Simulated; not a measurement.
# Run report: LaCo₂P₂, field-gradient calculation

System: LaCo₂P₂ (I4/mmm, 5 atoms in the cell).
Method: DFT LDA, scalar-relativistic, plane waves, PAW, no spin polarisation.

The structure derives from a Materials Project entry.

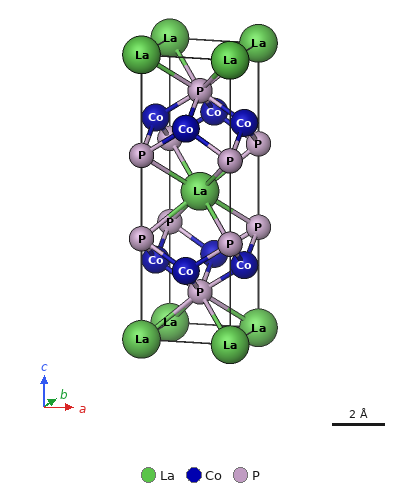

*The input geometry (ball-and-stick view of the cell 2 times as large as that of the calculation, set on its symmetry axes, seen slightly off an axis).*

## The input
```yaml
crystal:
  lattice:
    - [-1.8208070878, 1.8208070878, 5.6742845674]
    - [1.8208070878, -1.8208070878, 5.6742845674]
    - [1.8208070878, 1.8208070878, -5.6742845674]
  atoms:
    - { symbol: La, position: [0.0, 0.0, 0.0] }
    - { symbol: Co, position: [0.75, 0.25, 0.5] }
    - { symbol: Co, position: [0.25, 0.75, 0.5] }
    - { symbol: P, position: [0.3535445175, 0.3535445175, 0.0] }
    - { symbol: P, position: [0.6464554825, 0.6464554825, 0.0] }
basis:
  ecutwfc: 420
  ecutrho_ratio: 4
kpoints:
  mp_grid: { grid: [16, 16, 16] }
hamiltonian:
  xc: lda
scf:
  occupations: { method: gaussian, width: 0.05 }
output:
  forces: true
  stress: true
  eigenvalues: true
  efg:
    contact_densities: true
    quadrupole_moments_barn: { La: 0.206, Co: 0.42 }
```

Launch command:
```bash
dft run input.yaml --threads 2 --pin off --max-ram 5120MiB --backend cpu --events-out ev --progress --plain --runs-dir out
```

## What the program printed
```
basis.fft_grid_basis auto: the FFT boxes are laid along the combinations [[1, 0, 1], [0, 1, 1], [0, 0, 1]] of the cell's own vectors, 3.642, 3.642 and 6.231 Å long. The dense box has 25×25×45 points. Along the cell's own vectors, as sized, it would have 45×45×45, 3.24 times as many. Of the 16 symmetry operations that the crystal satisfies within crystal.symmetry.tolerance (time reversal apart; of a slab, those that keep its plane) the dense box along the cell's own vectors carries 16, and the one as laid loses 12 of those. basis.fft_grid_basis: typed keeps the cell's own vectors: state it where this run's energies or levels are differenced outside the engine with another run's, or held beside a run that keeps those vectors.
La: output.efg is read without spin–orbit coupling, which moves field gradients at and beside such atoms by some per cent and up to a factor of two; PAW files take it under magnetization.noncollinear and magnetization.spin_orbit
Engine: dft, aarch64-unknown-linux-gnu
Pseudopotentials: kind: paw
Pseudopotential: La, paw, valence charge 11, recommended cutoff 420 eV (normal), La.paw
Pseudopotential: Co, paw, valence charge 17, recommended cutoff 420 eV (normal), Co.paw
Pseudopotential: P, paw, valence charge 5, recommended cutoff 420 eV (normal), P.paw
Functional definition: SPW92
  exchange = slater_x
  correlation = pw_c
Crystal: 5 atoms, lattice volume = 75.249 Å³
Basis set: ecut = 420 eV, 1455 PW (Γ), FFT grids on a1+a3, a2+a3, a3
Bands: 33, of which v1, the nominal top of the filled ones, is band 28 counted from 1 (27 counted from 0)
Symmetry: 16 space group operations
Space group: I4/mmm (ITA 139), of the structure as read, at distance tolerance 4.2e-5 Å
k-points: 349 of 4096
Non-local potential: La, projectors of the file, l = 0: 3, l = 1: 2, l = 2: 2, l = 3: 3
Non-local potential: Co, projectors of the file, l = 0: 3, l = 1: 2, l = 2: 3, l = 3: 1
Non-local potential: P, projectors of the file, l = 0: 2, l = 1: 2, l = 2: 2
PAW form: soft (Blöchl's): semilocal exchange-correlation on the pseudo side does not see the compensation charge
PAW frozen core: La, regenerated for the run's functional, and the local potential with it (the file was generated under x = pbe(κ = 0.804, μ = 0.2195149727645171), c = pbe(β = 0.06672455060314922))
PAW frozen core: Co, regenerated for the run's functional, and the local potential with it (the file was generated under x = pbe(κ = 0.804, μ = 0.2195149727645171), c = pbe(β = 0.06672455060314922))
PAW frozen core: P, regenerated for the run's functional, and the local potential with it (the file was generated under x = pbe(κ = 0.804, μ = 0.2195149727645171), c = pbe(β = 0.06672455060314922))
PAW one-centre angular grid: La, 590 points (default); XC on 64 Gauss nodes
PAW one-centre angular grid: Co, 590 points (default); XC on 64 Gauss nodes
PAW one-centre angular grid: P, 110 points (default); XC on 64 Gauss nodes
Initial density: superposition of atomic densities (neutral atoms: chi_scale 0, normalization atom), corrected by the library's trained network
Initial wavefunctions: pseudopotential atomic-orbital guess
Functional: x = slater, c = lda
SCF iter   1: F=—  HF=-17659.255967 eV  |F-HF|=—  |Δ(HF+E_count)|=         —  Δρ=1.47e-2  dr2=1.00e-1  ethr=1.77e-3  ⟨swp⟩=5.5  Hψ=48037  notcnv=0
preconditioner: auto → Kerker (q_TF=auto, 2.589 Å⁻¹)  [metal: Δε(μ)=0.003 eV  Ē_g=7.423 eV  σ=0.050 eV  W_gap=0.04  n_scr=24 (ndim 8)  ℏωp=26.0 eV  f_vac=0.000  D(μ)=4.41/eV (n_scr^D=32)]
SCF iter   2: F=—  HF=-17659.243934 eV  |F-HF|=—  |Δ(HF+E_count)|=   1.20e-2  Δρ=3.81e-3  dr2=6.60e-3  ethr=1.83e-4  ⟨swp⟩=2.8  Hψ=23712  notcnv=0  defer=268
SCF iter   3: F=—  HF=-17659.242425 eV  |F-HF|=—  |Δ(HF+E_count)|=   1.51e-3  Δρ=1.49e-3  dr2=1.22e-3  ethr=1.20e-5  ⟨swp⟩=2.3  Hψ=20109  notcnv=0  defer=268
SCF iter   4: F=—  HF=-17659.242153 eV  |F-HF|=—  |Δ(HF+E_count)|=   2.72e-4  Δρ=3.95e-4  dr2=1.41e-4  ethr=2.21e-6  ⟨swp⟩=2.0  Hψ=21913  notcnv=0  defer=268
SCF iter   5: F=—  HF=-17659.242132 eV  |F-HF|=—  |Δ(HF+E_count)|=   2.12e-5  Δρ=6.13e-5  dr2=2.36e-6  ethr=2.56e-7  ⟨swp⟩=1.7  Hψ=12350  notcnv=0  defer=268
SCF iter   6: F=—  HF=-17659.242142 eV  |F-HF|=—  |Δ(HF+E_count)|=   1.01e-5  Δρ=3.28e-5  dr2=7.37e-7  ethr=4.28e-9  ⟨swp⟩=2.0  Hψ=21048  notcnv=0  defer=268
SCF iter   7: F=-17659.242142 eV  HF=-17659.242142 eV  |F-HF|=1.49e-8  |Δ(HF+E_count)|=   9.01e-8  Δρ=9.26e-6  dr2=3.23e-8  ethr=1.82e-10  ⟨swp⟩=10.4  Hψ=58430  notcnv=0
SCF 1 converged in 7 iterations: F = -17659.242142 eV  dr2 = 3.23e-8
  greatest PAW one-centre occupation: 1.001 electrons in one spin orbital (limit 2), on the Co atom at site 2 (counted from 0), in its partial waves of l = 1
```

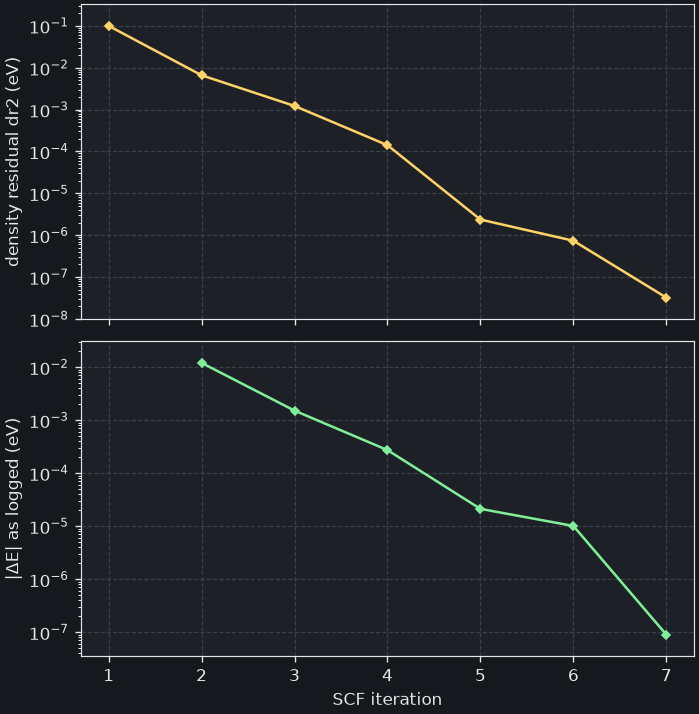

*Convergence of the self-consistent field: density residual dr2 and size of the energy change against the SCF iteration.*

The residual falls at every step.

```
SCF converged after 7 iterations
Free energy (F): -17659.242142 eV
Harris-Foulkes:  -17659.242142 eV  (|F-HF|=1.49e-8)
Internal energy: -17659.236629 eV  (E = F + TS)
E sigma→0 (E₀):  -17659.239385 eV
Entropy (-TS):   -0.005513 eV (-1.103 meV/atom)
Fermi energy:    15.116910 eV
--- Per-component energies (eV) ---
  E_band       = -536.356451
  E_kinetic    = 1261.982416
  E_local      = -9227.374053  (includes V_loc(G=0)·N_el)
  E_nonlocal   = 1091.683621
  E_hartree    = 4048.233964
  E_xc         = -584.381801
  E_vxc        = -689.451513  (∫ρ·V_xc dr)
  E_paw        = -9233.362508  (= ΣΔE_a)
  E_vpaw       = -1069.653276  (= ΣTr[D̂ρ^β])
  E_aug_tail   = 0.000082  (compensation charges beyond the density's cutoff)
  E_ewald      = -5017.412271
  E_core_change = 1.393921  (= ΣΔE_core)
  E_smearing   = -0.005513  (= −TS)
  E_closure    = -0.000000  (closes the sum)
  Σ components = -17659.242142   (vs F -17659.242142, Δ=0.00e0)
--- Forces (eV/Å), atoms counted from 1 ---
  atom   1  La     0.00000000     0.00000000     0.00000000
  atom   2  Co    -0.00000000     0.00000000     0.00000000
  atom   3  Co     0.00000000    -0.00000000     0.00000000
  atom   4  P     -0.00000000    -0.00000000     0.00218530
  atom   5  P     -0.00000000    -0.00000000    -0.00218530
  max |Σ_I F_I| component: 3.90e-18 eV/Å
--- Stress (GPa, compression-positive) ---
       -0.032035       0.000000       0.000000
        0.000000      -0.032035      -0.000000
        0.000000       0.000000      -0.034041
  P = ⅓ Tr σ = -0.0327 GPa (-0.327 kbar)
--- PAW observables at the nuclei: V_zz in 10²¹ V/m², potentials from the cell's mean, atoms counted from 1 ---
  atom   1  La V_zz =    -5.433875   η = 0.0000   by run symmetry: allowed   C_q = -27.0664 MHz
            electrostatic potential = -9880.652747 V   contact ρ = 2238424.791280 e/Å³
  atom   2  Co V_zz =    -0.491049   η = 0.0000   by run symmetry: allowed   C_q = -4.9869 MHz
            electrostatic potential = -3390.761789 V   contact ρ = 114054.413371 e/Å³
  atom   3  Co V_zz =    -0.491049   η = 0.0000   by run symmetry: allowed   C_q = -4.9869 MHz
            electrostatic potential = -3390.761789 V   contact ρ = 114054.413371 e/Å³
  atom   4  P  V_zz =    -0.065213   η = 0.0000   by run symmetry: allowed
            electrostatic potential = -1502.798923 V   contact ρ = 15879.381258 e/Å³
  atom   5  P  V_zz =    -0.065213   η = 0.0000   by run symmetry: allowed
            electrostatic potential = -1502.798923 V   contact ρ = 15879.381258 e/Å³
--- Band table (eV; the first three rows and the last of 349) ---
  k-point 0: bands = ["-79.3863", "-79.3607", "-43.2053", "-43.2053", "-43.0843", "-43.0843", "-43.0315", "-43.0041", "-17.3077", "-1.3952", "-0.6362", "-0.6362", "1.9319", "4.6449", "8.6055", "10.5492", "10.6238", "10.6238", "11.3354", "11.5102", "11.5102", "12.9865", "13.1609", "13.8891", "14.1244", "14.1244", "14.2505", "14.8594", "16.6956", "16.6956", "16.7563", "17.0673", "17.5172"]
  k-point 1: bands = ["-79.3858", "-79.3612", "-43.2059", "-43.2002", "-43.0895", "-43.0838", "-43.0310", "-43.0046", "-17.2999", "-1.3729", "-0.7167", "-0.6755", "2.0485", "4.6093", "8.7244", "10.5001", "10.5661", "10.6516", "11.3005", "11.3913", "11.5653", "13.0236", "13.1639", "13.8886", "14.0328", "14.0565", "14.2899", "14.9090", "16.4166", "16.7306", "16.8202", "17.1340", "17.5070"]
  k-point 2: bands = ["-79.3844", "-79.3626", "-43.2076", "-43.1859", "-43.1044", "-43.0825", "-43.0294", "-43.0061", "-17.2776", "-1.3104", "-0.9103", "-0.7851", "2.3525", "4.5195", "9.0278", "10.2106", "10.6358", "10.7350", "10.7859", "11.5165", "11.6674", "13.1024", "13.1512", "13.8090", "13.8099", "13.8828", "14.4662", "15.0010", "15.8082", "16.8204", "16.9419", "17.2858", "17.4465"]
  k-point 348: bands = ["-79.3862", "-79.3607", "-43.2053", "-43.2053", "-43.0843", "-43.0843", "-43.0315", "-43.0041", "-17.3065", "-1.5900", "-0.6345", "-0.6345", "2.9185", "3.6889", "9.2103", "10.3774", "10.3797", "10.3797", "11.3385", "11.7445", "11.7445", "12.5798", "13.1793", "14.0640", "14.4637", "14.4637", "14.8137", "14.8593", "15.2241", "16.7202", "16.9046", "16.9046", "17.2647"]
```

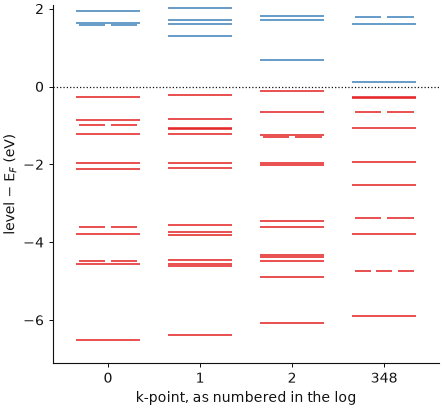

*Kohn–Sham levels near the Fermi level (dotted) at the few k-points that the log prints; levels within 0.02 eV of each other stand side by side.*

The system is metallic on the full mesh.

## Results in brief

```csv
quantity,value
outcome,converged
space group (tolerance 0.01 Å),I4/mmm (139)
electrons treated,55
free energy,−17659.2421 eV
Fermi energy,15.117 eV
gap on the k-point mesh,none (metallic)
pressure,−0.03 GPa
field gradient V_zz (10²¹ V/m²),"La −5.43, Co −0.49, Co −0.49, P −0.0652, P −0.0652"
largest force (length of the vector),0.002 eV/Å
hardware,"2 threads of Arm Neoverse V2, 24 GiB of memory available, shared host"
wall time,21 s (CPU time 41 s)
peak memory,0.9 GiB
```

Warnings of the run: the field gradients leave out spin–orbit coupling. The run has no spin polarisation, so a magnetic state may lie lower.
